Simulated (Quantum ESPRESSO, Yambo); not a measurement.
# AlAs (F-43m): G0W0 with Yambo, start to end, part 3 of 3

Wanted: ground state, empty states, screening and self-energy for AlAs (F-43m).

Quantum ESPRESSO 7.5 and Yambo 5.3.0; PBE and many-body steps on it, plane waves. Known limits of the many-body steps: not at the basis limit; no spin-orbit coupling; coarse k mesh.

So far. Step 3 (Bands along the symmetry lines): The gap is 1.438 eV, as in the run before at this level. Step 4 (Empty states on the mesh, 4×4×4 mesh, 115 bands): On this mesh the gap is 1.438 eV.

## Step 6: Screening and self-energy, 4×4×4 mesh, 115 bands, screening to 163.3 eV

Now the one-shot GW correction: screening in the RPA, then the self-energy of the levels asked for.

This step: G0W0 on PBE, plane waves, norm-conserving pseudopotentials.

gw1.in

```
HF_and_locXC
gw0
dyson
ppa
em1d
rim_cut
RandQpts= 1000000
RandGvec= 1 RL
EXXRLvcs= 100 Ry
VXCRLvcs= 400 Ry
Chimod= "HARTREE"
% BndsRnXp
 1 | 115 |
%
NGsBlkXp= 12 Ry
% LongDrXp
 1 | 1 | 1 |
%
% GbndRnge
 1 | 115 |
%
DysSolver= "n"
ExtendOut
PPAPntXp= 27.21138 eV
% QPkrange
 1 | 1 | 12 | 15 |
 7 | 7 | 12 | 15 |
%
```

The run is started by

```console
$ OMP_NUM_THREADS=1 mpirun -n 4 yambo -F gw1.in -J gw1 -C gw1 > gw1.log
```

What it wrote:

```text
 Yambo, version 5.3.0

 [02] CORE Variables Setup
 =========================

  [... cell, symmetries and grids as in the set-up ...]

  [02.05] Energies & Occupations
  ==============================

  [X] === General ===
  [X] Electronic Temperature                        :  0.000000  0.000000 [eV K]
  [X] Bosonic    Temperature                        :  0.000000  0.000000 [eV K]
  [X] Finite Temperature mode                       : no
  [X] El. density                                   :  0.57332E+24 [cm-3]
  [X] Fermi Level                                   :  6.999082 [eV]

  [X] === Gaps and Widths ===
  [X] Conduction Band Min                           :  1.438227 [eV]
  [X] Valence Band Max                              :  0.000000 [eV]
  [X] Filled Bands                                  :  13
  [X] Empty Bands                                   :   14  115
  [X] Direct Gap                                    :  2.050208 [eV]
  [X] Direct Gap localized at k                     :  1
  [X] Indirect Gap                                  :  1.438227 [eV]
  [X] Indirect Gap between kpts                     :   1   7
  [X] Last valence band width                       :  2.822586 [eV]
  [X] 1st conduction band width                     :  2.893526 [eV]

 [03] Transferred momenta grid and indexing
 ==========================================

 IBZ Q-points                                      :   8
 BZ  Q-points                                      :   64

 K/Q-points units:
 rlu = crystal or reduced units; cc = cartesian coordinates; iku = interal k-units

 Q [1]          [rlu]:  0.000000  0.000000  0.000000
 Q [2]          [rlu]:  0.81056E-17  0.81056E-17  0.25000
 Q [3]          [rlu]: -0.16211E-16 -0.16211E-16 -0.50000
 Q [4]          [rlu]: -0.97223E-17  0.25000      0.25000
 Q [5]          [rlu]:  0.15221E-16  0.25000      0.50000
 Q [6]          [rlu]: -0.71722E-16  0.25000     -0.25000
 Q [7]          [rlu]:  0.19445E-16 -0.50000     -0.50000
 Q [8]          [rlu]:  0.250000 -0.500000 -0.250000

 [04] Coloumb potential Random Integration (RIM)
 ===============================================

  [04.01] RIM initialization
  ==========================

  * Diagonal components only detected *

  8 x (sBL volume)        :  0.101316 [a.u.]
  sBZ random points       :  1000000
  Points outside the sBZ  :   7968281
  RL volume               :  0.810531 [a.u.]
  Integrated volume       :  0.813757 [a.u.]

  [04.02] RIM integrals
  =====================

  Gamma point sphere radius             :  0.084562 [a.u.]
  Points outside the sphere             :   800476
  [Int_sBZ(q=0) 1/q^2]*(Vol_sBZ)^(-1/3) =:  7.776341
                                 should be <:  7.795600

  Summary of Coulomb integrals for non-metallic bands |Q|[au] RIM/Bare

  Q [1] 0.100000E-4 0.997530 * Q [2] 0.254334 1.068862
  Q [4] 0.293679 1.067204 * Q [6] 0.415325 1.029264
  Q [5] 0.487012 1.022872 * Q [3] 0.508667 1.020326
  Q [7] 0.587358 1.017560 * Q [8] 0.656687 1.014592

 [05] Dipoles
 ============

  [05.01] Setup: observables and procedures
  =========================================

 [06] Dynamic Dielectric Matrix (PPA)
 ====================================

 [WR./gw1//ndb.pp]---------------------------------------------------------------
  Brillouin Zone Q/K grids (IBZ/BZ)                :    8   64    8   64
  RL vectors                                       :   6183 [WF]
  Coulomb cutoff potential                         : none
  Electronic Temperature                           :  0.000000 [K]
  Bosonic    Temperature                           :  0.000000 [K]
  PPA    diel. fun.  energies                      : Perdew, Burke & Ernzerhof(X)+Perdew, Burke & Ernzerhof(C)
  wavefunctions                                    : Perdew, Burke & Ernzerhof(X)+Perdew, Burke & Ernzerhof(C)
  Global Gauge                                     : length
  X matrix size                                    :  229
  X band range                                     :    1  115
  X e/h energy range                               : -1.000000 -1.000000 [eV]
  X Time ordering                                  : R
  X Hxc Kernel                                     : HARTREE
  X Drude frequency                                :  0.000000  0.000000
  X poles                                          :  100.0000 [o/o]
  RL vectors in the sum                            :   6183
  [r,Vnl] included                                 : yes
  Field direction                                  :  0.577350E-5  0.577350E-5  0.577350E-5
  BZ energy Double Grid                            : no
  BZ energy DbGd points                            : 0
  BZ Q point size factor                           : -1.000000
  X Optical Averaged directions                    : none

 [07] Local Exchange-Correlation + Non-Local Fock
 ================================================

 [VXC] Plane waves :   41151
 [EXS] Plane waves :   5161

 QP @ state[ 1 ] K range:  1  1
 QP @ state[ 1 ] b range:  12  15
 QP @ state[ 2 ] K range:   7   7
 QP @ state[ 2 ] b range:  12  15

 [xc] Functional : Perdew, Burke & Ernzerhof(X)+Perdew, Burke & Ernzerhof(C)
 [xc] LIBXC used to calculate xc functional
  PP Number of Atomic Species                      :  2
  NLCC RL compoments                               :   41151
  PP Number of Atomic Species                      :  2
  NLCC RL compoments                               :   41151

 [xc] E_xc :  -24.76065 [Ha]
      E_xc :  -49.52129 [Ry]

  Local XC kind (lXC) : Perdew, Burke & Ernzerhof(X)+Perdew, Burke & Ernzerhof(C)
  Non-Local XC kind (nlXC) : Hartree-Fock

  Corrections @ K [1] :  [eV]
 <12|nlXC|12> = -14.93158 -0.24761E-18 <12|lXC|12> = -13.05898  0.37763E-15
 <13|nlXC|13> = -14.93178 -0.24356E-16 <13|lXC|13> = -13.05898  0.37763E-15
 <14|nlXC|14> = -7.748136 -0.13915E-17 <14|lXC|14> = -11.86046  0.000000
 <15|nlXC|15> = -5.132289 -0.44413E-17 <15|lXC|15> = -9.566490  0.29503E-16

  Corrections @ K [7] :  [eV]
 <12|nlXC|12> = -14.37583  0.65293E-17 <12|lXC|12> = -11.61168  0.47204E-16
 <13|nlXC|13> = -14.37573  0.68968E-17 <13|lXC|13> = -11.61168  0.47204E-16
 <14|nlXC|14> = -4.804412  0.40744E-18 <14|lXC|14> = -8.425286  0.94408E-16
 <15|nlXC|15> = -5.313113  0.30360E-17 <15|lXC|15> = -9.143181  0.14161E-15

 [08] Dyson equation: Newton solver
 ==================================

  [08.01] G0W0 (W PPA)
  ====================

  [  GW  ] Bands range     :    1  115
  [GW/PPA] G damping       :  0.100000 [eV]

  QP @ state[ 1 ] K range:  1  1
  QP @ state[ 1 ] b range:  12  15
  QP @ state[ 2 ] K range:   7   7
  QP @ state[ 2 ] b range:  12  15

   Sc/G bands                                       :    1  115
   Sc/G damping                                     :  0.100000 ev
   Sc bands terminator                              : no
   Sx RL components                                 :   5161

   QP @ state[ 1 ] K range                          :  1  1
   QP @ state[ 1 ] b range                          :  12  15
   QP @ state[ 2 ] K range                          :   7   7
   QP @ state[ 2 ] b range                          :  12  15
   GF energies kind                                 : Perdew, Burke & Ernzerhof(X)+Perdew, Burke & Ernzerhof(C)
   GF WF`s kind                                     : Perdew, Burke & Ernzerhof(X)+Perdew, Burke & Ernzerhof(C)
   Xs energies kind                                 : Perdew, Burke & Ernzerhof(X)+Perdew, Burke & Ernzerhof(C)
   Xs WF`s kind                                     : Perdew, Burke & Ernzerhof(X)+Perdew, Burke & Ernzerhof(C)

 [11] Game Over & Game summary
```

Hardware: 4 MPI ranks of Arm Neoverse V1, shared host.

This step gave:

```
G0W0 gap on the points computed              : 1.956 eV
starting gap on the mesh                     : 1.438 eV
k of the valence top                         : 0, 0, 0
k of the conduction bottom                   : 0, -0.5, -0.5
least direct G0W0 gap on the computed points : 2.821 eV
Z at the valence top                         : 0.7874
Z at the conduction bottom                   : 0.8042
```

The gap on the mesh goes from 1.44 eV to 1.96 eV, a correction of +0.52 eV.

Limits: finite bands, cutoff and mesh; no spin-orbit coupling; coarse k mesh. v1 is the top filled band, c1 the lowest empty one. The levels before and after the correction (eV, zero at the valence-band top of each column):

|  | conduction bottom | valence top |
| --- | --- | --- |
| Kohn-Sham | 1.44 | 0.00 |
| G0W0 | 1.96 | 0.00 |

|  | level | energy (eV) |
| --- | --- | --- |
| Kohn-Sham | Γ v2-v1 | 0.000 |
| Kohn-Sham | Γ c1 | 2.050 |
| Kohn-Sham | Γ c2 | 4.292 |
| Kohn-Sham | (0 -0.5 -0.5) v2-v1 | -2.173 |
| Kohn-Sham | (0 -0.5 -0.5) c1 | 1.438 |
| Kohn-Sham | (0 -0.5 -0.5) c2 | 2.301 |
| G0W0 | Γ v2-v1 | 0.000 |
| G0W0 | Γ c1 | 2.821 |
| G0W0 | Γ c2 | 4.972 |
| G0W0 | (0 -0.5 -0.5) v2-v1 | -2.372 |
| G0W0 | (0 -0.5 -0.5) c1 | 1.956 |
| G0W0 | (0 -0.5 -0.5) c2 | 2.946 |

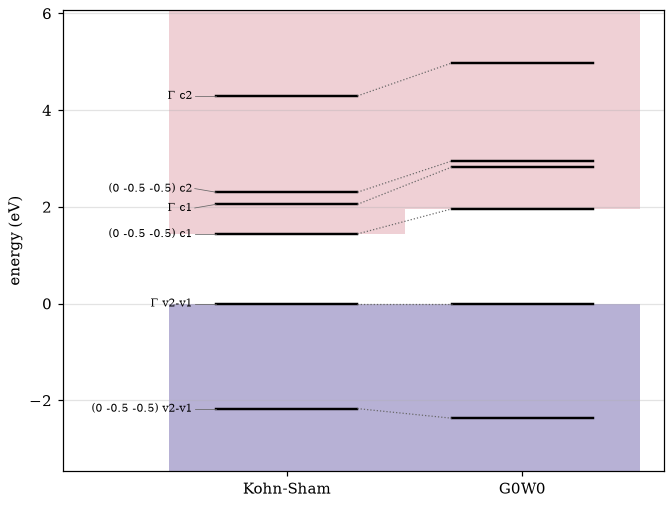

Levels before and after the correction. Shaded: valence and conduction bands.

## Step 7: Where the time went

Times are wall times on the hardware named with each run, good to a factor of about two.

| step | time | memory (GiB) |
| --- | --- | --- |
| ground state | 7.9 s | 0.34 |
| bands along the symmetry lines | 6.7 s | 0.3 |
| empty states on the mesh | 11 s | 0.46 |

## Step 8: Results

```
PBE gap              : 1.44 eV, indirect
G0W0 gap on the mesh : 1.96 eV
GW settings          : 4×4×4 mesh, 115 bands, screening to 163.3 eV, Godby-Needs plasmon pole
known limits         : not at the basis limit; no spin-orbit coupling; coarse k mesh
```

**Reading.** G0W0 moves the gap on the mesh from 1.44 eV to 1.96 eV (+0.52 eV), with Z of 0.79 and 0.80 at the edges. Only 2 of the mesh's irreducible points were corrected, so a valley elsewhere could overtake. The dearest step here is «screening and self-energy». Against experiment, by G0W0@PBE: the direct gap of 2.82 eV lies −0.20 eV from the measured 3.018 eV (direct, 300 K, quoted 2023). An exciton line or allowed optical edge lies below the quasiparticle gap by the binding energy; a forbidden edge can push the onset above it. The calculation has static nuclei and no excitons; a measured gap holds zero-point and thermal motion, which mostly lowers it. Bands and cutoff are finite, so the gap is not at the basis limit. The miss can reach some tenths of an eV and take either sign; the mesh is an error of its own. In the G0W0 run levels were corrected at 2 k points alone, so a gap called «on the mesh» is the least over those, and an edge elsewhere would be missed. The 4×4×4 mesh is coarse for this cell, which bears on the long-range parts of exchange and screening. The many-body steps are scalar-relativistic: spin-orbit coupling is not in them.

[Paths, hosts, dates, memory and timing lines, banners, echoed tables and standing remarks are left out of the program output.]

[Logs are printed without paths, hosts, clocks, repeated set-up lines and the standing remarks that a program may print on its own settings, such as how far it seeks lower states.]

[Runs of the session that timed out or met a known fault of the program may be left out.]

[Hosts, paths, dates, database ids (printed as entryN), source tags and the programs' standing remarks are cut or masked in the printed files.]
